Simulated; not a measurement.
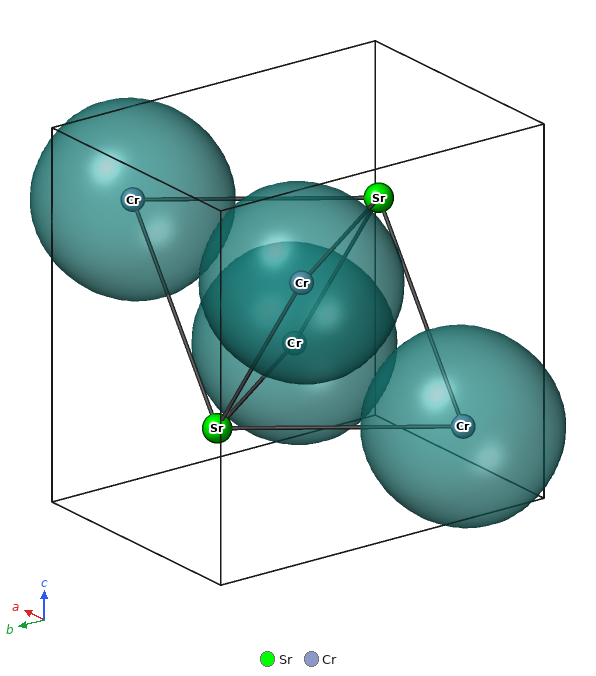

*SrCr. Isosurface of the spin density at +0.05 e/Å³ (teal), seen at an oblique angle. Sticks mark near contacts.*

Space group Pm-3m; the SCF solution may not be the lowest one; the program warned that another magnetic order may lie lower; spin-polarised.

Method: DFT PBEsol, scalar-relativistic, plane waves, PAW.

In a PAW calculation such maps are meaningful between the atoms, not at the nuclei.

Question: Describe the spin distribution.

Answer: The largest spin moments sit on Cr: +4.3 μB (×2) in one cell of 4 atoms, with smaller moments on other sites: Sr (up to +0.08 μB): parallel main moments (a ferromagnetic arrangement) in this solution. The cell of the calculation (4 atoms) carries 9.7 μB of net spin moment.

Run time: the PBEsol cell relaxation behind this (4 atoms in its input) took 8.3 min of wall time on one thread of Arm Neoverse V1, with a peak memory of 1 GiB. The host was shared with other jobs. The program was a development build.
